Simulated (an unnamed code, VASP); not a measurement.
## KTaO3 in two plane-wave programs

Wanted: the spread between two codes on one cell, functional and k mesh.

Calculated with the unnamed code; plane waves, with VASP 6.6.1 beside it; zone-centre phonons at PBE.

### 1. Set-up

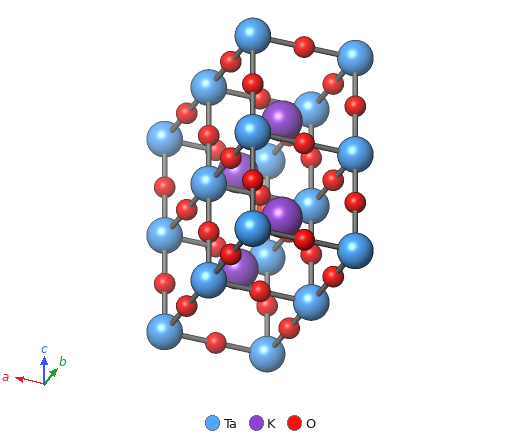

The starting structure, seen from a free direction (tantalum blue, potassium purple, oxygen red). 1×2×2 cells are drawn. Some periodic images of atoms are drawn too.

Coordinates:

```cif
data_structure
_symmetry_space_group_name_H-M 'P 1'
_symmetry_Int_Tables_number 1
_cell_length_a 4.0285
_cell_length_b 4.0285
_cell_length_c 4.0285
_cell_angle_alpha 90.000
_cell_angle_beta 90.000
_cell_angle_gamma 90.000
_cell_volume 65.38
loop_
_atom_site_label
_atom_site_type_symbol
_atom_site_fract_x
_atom_site_fract_y
_atom_site_fract_z
_atom_site_occupancy
Ta1 Ta 0.00000 0.00000 0.00000 1
K2 K 0.50000 0.50000 0.50000 1
O3 O 0.00000 0.00000 0.50000 1
O4 O 0.00000 0.50000 0.00000 1
O5 O 0.50000 0.00000 0.00000 1
```

### 2. VASP: zone-centre phonons, PBE

Second derivatives magnify differences that forces hide, and they need a tight electronic threshold.

Lines of VASP's logs that name or quote its potential files are left out.

File INCAR:

```
SYSTEM = KTaO3
PREC = Accurate
ENCUT = 520
EDIFF = 1E-08
NELM = 100
ISMEAR = 0
SIGMA = 0.03
LREAL = .FALSE.
ALGO = Normal
GGA = PE
NBANDS = 25
LORBIT = 11
LWAVE = .FALSE.
LCHARG = .FALSE.
KPAR = 4
IBRION = 8
LEPSILON = .TRUE.
ISIF = 2
```

File POSCAR:

```
KTaO3
1.0
    4.0284645437      0.0000000000      0.0000000000
    0.0000000000      4.0284645437      0.0000000000
    0.0000000000      0.0000000000      4.0284645437
Ta K O
1 1 3
Direct
    0.0000000000      0.0000000000      0.0000000000
    0.5000000000      0.5000000000      0.5000000000
    0.0000000000      0.0000000000      0.5000000000
    0.0000000000      0.5000000000      0.0000000000
    0.5000000000      0.0000000000      0.0000000000
```

File KPOINTS:

```
Automatic mesh
0
Gamma
6 6 6
0 0 0
```

Potentials, in the order of the species: Ta_pv, K_sv and O (PBE family, release 64).

On the command line:

```sh
mpirun -np 4 vasp_std
```

Numbers of over 12 decimals in the logs are rounded to 6 here.

Log:

```text
[banner, memory and clock lines left out]
running    4 mpi-ranks, on    1 nodes
 distrk:  each k-point on    1 cores,    4 groups
 distr:  one band on    1 cores,    1 groups

 POSCAR found type information on POSCAR TaK O
 POSCAR found :  3 types and       5 ions
 LDA part: xc-table for (Slater+PW92), standard interpolation
 POSCAR, INCAR and KPOINTS ok, starting setup
 FFT: planning ... GRIDC
 FFT: planning ... GRID_SOFT
 FFT: planning ... GRID
 WAVECAR not read
 entering main loop
       N       E                     dE             d eps       ncg     rms          rms(c)
DAV:   1     0.326913939372E+03    0.32691E+03   -0.20978E+04  1000   0.151E+03
DAV:   2    -0.306596137023E+02   -0.35757E+03   -0.34947E+03  1176   0.426E+02
DAV:   3    -0.491489589698E+02   -0.18489E+02   -0.18425E+02  1470   0.956E+01
DAV:   4    -0.497487045106E+02   -0.59975E+00   -0.59917E+00  1613   0.111E+01
DAV:   5    -0.497522924640E+02   -0.35880E-02   -0.35871E-02  1349   0.876E-01    0.321E+01
DAV:   6    -0.412652207632E+02    0.84871E+01   -0.40777E+01  1327   0.424E+01    0.124E+01
DAV:   7    -0.411352771296E+02    0.12994E+00   -0.25021E+00  1196   0.963E+00    0.868E+00
DAV:   8    -0.410863128497E+02    0.48964E-01   -0.47195E-01  1302   0.581E+00    0.260E+00
DAV:   9    -0.410680188821E+02    0.18294E-01   -0.39530E-02  1286   0.157E+00    0.416E-01
DAV:  10    -0.410666105455E+02    0.14083E-02   -0.13541E-02  1388   0.748E-01    0.104E-01
DAV:  11    -0.410666284011E+02   -0.17856E-04   -0.95213E-04  1309   0.204E-01    0.306E-02
DAV:  12    -0.410666570348E+02   -0.28634E-04   -0.10372E-04  1299   0.872E-02    0.118E-02
DAV:  13    -0.410666555850E+02    0.14498E-05   -0.12043E-05  1382   0.293E-02    0.456E-03
DAV:  14    -0.410666557203E+02   -0.13529E-06   -0.13988E-06  1315   0.835E-03    0.366E-03
DAV:  15    -0.410666556695E+02    0.50848E-07   -0.11181E-07  1448   0.265E-03    0.554E-04
DAV:  16    -0.410666556460E+02    0.23489E-07   -0.27047E-08  1042   0.112E-03    0.846E-05
DAV:  17    -0.410666556494E+02   -0.34270E-08   -0.11076E-09   850   0.292E-04
   1 F= -.41066656E+02 E0= -.41066656E+02  d E =-.302869E-33
 Linear response reoptimize wavefunctions to high precision
DAV:   1    -0.410666556543E+02   -0.49240E-08   -0.35081E-10   817   0.163E-04
DAV:   2    -0.410666556544E+02   -0.45475E-10   -0.66909E-11   689   0.600E-05
 Linear response G [H, r] |phi>, progress :
  Direction:   1
       N       E                     dE             d eps       ncg     rms
RMM:   1    -0.134946113270E+03   -0.13495E+03    0.66770E+02  1644   0.198E+02
RMM:   2    -0.129509461266E+03    0.54367E+01   -0.30158E+01  1672   0.340E+01
RMM:   3    -0.129908559106E+03   -0.39910E+00   -0.35574E+00  1991   0.689E+00
RMM:   4    -0.129982073118E+03   -0.73514E-01   -0.58587E-01  2157   0.224E+00
RMM:   5    -0.130006845865E+03   -0.24773E-01   -0.13440E-01  2235   0.992E-01
RMM:   6    -0.130013955381E+03   -0.71095E-02   -0.40687E-02  2284   0.486E-01
RMM:   7    -0.130015896994E+03   -0.19416E-02   -0.25526E-03  2335   0.260E-01
RMM:   8    -0.130016472488E+03   -0.57549E-03   -0.15620E-02  2394   0.154E-01
RMM:   9    -0.130016633944E+03   -0.16146E-03    0.42551E-03  2394   0.100E-01
RMM:  10    -0.130016715673E+03   -0.81729E-04   -0.58966E-03  2328   0.693E-02
RMM:  11    -0.130016750065E+03   -0.34392E-04   -0.26788E-03  2234   0.504E-02
RMM:  12    -0.130016758107E+03   -0.80419E-05   -0.53259E-03  2176   0.391E-02
RMM:  13    -0.130016773775E+03   -0.15668E-04   -0.45248E-03  2141   0.322E-02
RMM:  14    -0.130016770728E+03    0.30468E-05    0.96887E-04  2118   0.279E-02
RMM:  15    -0.130016778559E+03   -0.78306E-05   -0.26661E-03  2104   0.250E-02
RMM:  16    -0.130016767546E+03    0.11012E-04    0.82665E-04  2103   0.233E-02
RMM:  17    -0.130016772515E+03   -0.49682E-05   -0.10367E-03  2081   0.221E-02
RMM:  18    -0.130016765475E+03    0.70395E-05    0.27689E-04  2083   0.214E-02
RMM:  19    -0.130016768717E+03   -0.32419E-05   -0.44132E-04  2067   0.209E-02
RMM:  20    -0.130016757046E+03    0.11671E-04    0.20519E-04  2061   0.207E-02
 Linear response G [H, r] |phi>, progress :
  Direction:   2
       N       E                     dE             d eps       ncg     rms
RMM:   1    -0.146576472697E+03   -0.14658E+03    0.51574E+02  1641   0.197E+02
RMM:   2    -0.147761925191E+03   -0.11855E+01   -0.31610E+01  1629   0.359E+01
RMM:   3    -0.148210082510E+03   -0.44816E+00   -0.43435E+00  1997   0.781E+00
RMM:   4    -0.148301271573E+03   -0.91189E-01   -0.75183E-01  2191   0.263E+00
RMM:   5    -0.148333562260E+03   -0.32291E-01   -0.17365E-01  2263   0.116E+00
RMM:   6    -0.148342519922E+03   -0.89577E-02   -0.50529E-02  2313   0.554E-01
RMM:   7    -0.148344668074E+03   -0.21482E-02   -0.14975E-02  2388   0.292E-01
RMM:   8    -0.148345341188E+03   -0.67311E-03   -0.42882E-03  2426   0.167E-01
RMM:   9    -0.148345495049E+03   -0.15386E-03    0.24078E-03  2389   0.106E-01
[...]
RMM:   3    -0.213072432671E+00    0.13282E-02   -0.14588E-03  3426   0.187E-01    0.771E-02
RMM:   4    -0.211977941332E+00    0.10945E-02   -0.26280E-04  3667   0.921E-02    0.272E-02
RMM:   5    -0.211695210750E+00    0.28273E-03   -0.29245E-05  3767   0.277E-02    0.610E-03
RMM:   6    -0.211629844773E+00    0.65366E-04   -0.69631E-06  4090   0.952E-03    0.215E-03
[...]
RMM:   2    -0.313558560563E+00   -0.10691E-02   -0.35813E-02  3558   0.651E-01    0.484E-02
RMM:   3    -0.314849307735E+00   -0.12907E-02   -0.67340E-03  3794   0.225E-01    0.257E-02
RMM:   4    -0.315155359751E+00   -0.30605E-03   -0.12226E-03  4116   0.727E-02    0.269E-02
RMM:   5    -0.315203240882E+00   -0.47881E-04   -0.29512E-04  4122   0.332E-02    0.210E-02
RMM:   6    -0.315253104529E+00   -0.49864E-04   -0.48121E-05  3851   0.223E-02    0.116E-02
RMM:   7    -0.315266358263E+00   -0.13254E-04   -0.11953E-05  3987   0.958E-03    0.161E-03
RMM:   8    -0.315271622051E+00   -0.52638E-05    0.33931E-06  4294   0.453E-03    0.743E-04
RMM:   9    -0.315275939894E+00   -0.43178E-05   -0.43782E-06  4221   0.263E-03    0.893E-04
RMM:  10    -0.315275377926E+00    0.56197E-06    0.23728E-06  4164   0.175E-03    0.436E-04
RMM:  11    -0.315274210597E+00    0.11673E-05   -0.17206E-06  4221   0.122E-03    0.118E-04
RMM:  12    -0.315273330617E+00    0.87998E-06    0.59892E-08  4234   0.937E-04    0.122E-04
RMM:  13    -0.315273896662E+00   -0.56604E-06   -0.22639E-06  4229   0.768E-04    0.964E-05
RMM:  14    -0.315273643135E+00    0.25353E-06   -0.11126E-06  4361   0.672E-04    0.334E-05
[...]
RMM:  24    -0.315273434812E+00    0.55481E-07   -0.66923E-07  4511   0.513E-04    0.156E-05
RMM:  25    -0.315273398960E+00    0.35851E-07   -0.32025E-07  4502   0.511E-04    0.509E-06
RMM:  26    -0.315273380865E+00    0.18096E-07   -0.96361E-08  4284   0.511E-04    0.151E-06
RMM:  27    -0.315273380907E+00   -0.42247E-10   -0.50059E-07  3952   0.510E-04    0.186E-06
RMM:  28    -0.315273382596E+00   -0.16890E-08   -0.68092E-07  3873   0.510E-04    0.285E-06
RMM:  29    -0.315273384027E+00   -0.14314E-08   -0.27074E-07  3850   0.510E-04    0.353E-06
RMM:  30    -0.315273377397E+00    0.66299E-08   -0.76788E-07  3997   0.510E-04    0.156E-06
RMM:  31    -0.315273373690E+00    0.37075E-08    0.60389E-08  4013   0.510E-04    0.767E-07
 first order change of Fermi-energy   0.12263E-01
 force on displaced ion       2 direction 1 :  -3.831  -0.000   0.000
 Born effective charge ion    2 direction 1 :   1.149   0.000   0.000
 Linear response progress:
  Degree of freedom:   3/  4
       N       E                     dE             d eps       ncg     rms          rms(c)
RMM:   1    -0.371881044917E+00   -0.37188E+00    0.25367E-01  6081   0.265E+00
RMM:   2    -0.366992330415E+00    0.48887E-02   -0.11345E-02  5421   0.428E-01    0.112E-01
RMM:   3    -0.368361939211E+00   -0.13696E-02   -0.20694E-03  5369   0.150E-01    0.556E-02
RMM:   4    -0.369983818507E+00   -0.16219E-02   -0.53671E-04  5314   0.105E-01    0.161E-02
RMM:   5    -0.370073221452E+00   -0.89403E-04   -0.68388E-05  6132   0.301E-02    0.479E-03
RMM:   6    -0.370093029143E+00   -0.19808E-04   -0.11644E-05  6776   0.104E-02    0.250E-03
RMM:   7    -0.370086012745E+00    0.70164E-05   -0.21224E-06  6396   0.547E-03    0.537E-04
RMM:   8    -0.370090686290E+00   -0.46735E-05   -0.13385E-06  6955   0.239E-03    0.320E-04
RMM:   9    -0.370091169399E+00   -0.48311E-06   -0.16291E-06  7030   0.142E-03    0.157E-04
RMM:  10    -0.370090180197E+00    0.98920E-06    0.59169E-08  7239   0.977E-04    0.733E-05
RMM:  11    -0.370089907478E+00    0.27272E-06    0.11237E-07  7403   0.739E-04    0.477E-05
RMM:  12    -0.370090008405E+00   -0.10093E-06   -0.46069E-07  7392   0.617E-04    0.203E-05
RMM:  13    -0.370090066772E+00   -0.58367E-07   -0.90093E-08  7581   0.543E-04    0.139E-05
RMM:  14    -0.370090087873E+00   -0.21102E-07   -0.37436E-07  7412   0.497E-04    0.126E-05
[...]
RMM:  27    -0.370090137562E+00   -0.15981E-09   -0.21250E-07  6396   0.420E-04    0.191E-06
RMM:  28    -0.370090137332E+00    0.22989E-09   -0.44069E-07  6368   0.420E-04    0.277E-06
RMM:  29    -0.370090136991E+00    0.34068E-09   -0.28210E-07  6355   0.419E-04    0.219E-06
RMM:  30    -0.370090136756E+00    0.23558E-09   -0.71068E-07  6323   0.419E-04    0.257E-06
RMM:  31    -0.370090137129E+00   -0.37305E-09   -0.33420E-07  6327   0.419E-04    0.207E-06
RMM:  32    -0.370090137303E+00   -0.17417E-09   -0.39661E-07  6344   0.419E-04    0.250E-06
RMM:  33    -0.370090137289E+00    0.13626E-10   -0.22783E-07  6311   0.419E-04    0.213E-06
RMM:  34    -0.370090137732E+00   -0.44230E-09   -0.52352E-07  6313   0.419E-04    0.245E-06
 first order change of Fermi-energy   0.94779E-01
 force on displaced ion       3 direction 1 :  -4.827   0.000   0.000
 Born effective charge ion    3 direction 1 :  -1.676   0.000   0.000
 Linear response progress:
  Degree of freedom:   4/  4
       N       E                     dE             d eps       ncg     rms          rms(c)
RMM:   1    -0.379823509404E+00   -0.37982E+00    0.36582E-01  3885   0.284E+00
RMM:   2    -0.375222766360E+00    0.46007E-02   -0.95613E-03  3329   0.471E-01    0.193E-01
RMM:   3    -0.376545034847E+00   -0.13223E-02   -0.28699E-03  3150   0.230E-01    0.107E-01
RMM:   4    -0.378699845986E+00   -0.21548E-02   -0.12347E-03  3303   0.158E-01    0.390E-02
RMM:   5    -0.379112173219E+00   -0.41233E-03   -0.12335E-04  3622   0.513E-02    0.594E-03
RMM:   6    -0.379137041531E+00   -0.24868E-04   -0.25375E-05  3839   0.161E-02    0.348E-03
RMM:   7    -0.379114097290E+00    0.22944E-04   -0.46215E-06  3740   0.781E-03    0.699E-04
RMM:   8    -0.379121669003E+00   -0.75717E-05   -0.24336E-07  4170   0.304E-03    0.369E-04
RMM:   9    -0.379123215877E+00   -0.15469E-05    0.10600E-06  4218   0.165E-03    0.195E-04
RMM:  10    -0.379122496620E+00    0.71926E-06    0.89763E-07  4173   0.105E-03    0.497E-05
RMM:  11    -0.379122121392E+00    0.37523E-06    0.14534E-06  4490   0.703E-04    0.228E-05
RMM:  12    -0.379122170927E+00   -0.49535E-07    0.38958E-07  4480   0.534E-04    0.155E-05
RMM:  13    -0.379122272530E+00   -0.10160E-06    0.90418E-07  4522   0.439E-04    0.577E-06
RMM:  14    -0.379122259700E+00    0.12830E-07   -0.17794E-07  4628   0.382E-04    0.526E-06
RMM:  15    -0.379122258321E+00    0.13792E-08    0.31484E-07  4457   0.350E-04    0.209E-06
RMM:  16    -0.379122265277E+00   -0.69563E-08   -0.33811E-07  4369   0.330E-04    0.167E-06
RMM:  17    -0.379122264131E+00    0.11461E-08   -0.39778E-08  4198   0.318E-04    0.926E-07
 first order change of Fermi-energy  -0.75673E-01
 force on displaced ion       3 direction 3 :  -0.000   0.000  -9.453
 Born effective charge ion    3 direction 3 :   0.000   0.000  -6.672
 Born effective charges drift removed
 Linear response finished
```

Hardware: 4 MPI ranks of AMD EPYC 9R14 (Zen 4), shared host.

(Continued in part 2 of 3.)

[Lines on the potential files, build, host, timing and source positions are cut from VASP's logs without a mark.]

[Logs are printed without paths, hosts, clocks, repeated set-up lines and the standing remarks that a program may print on its own settings, such as how far it seeks lower states.]

[Hosts, paths, dates, database ids (printed as entryN), source tags and the programs' standing remarks are cut or masked in the printed files.]
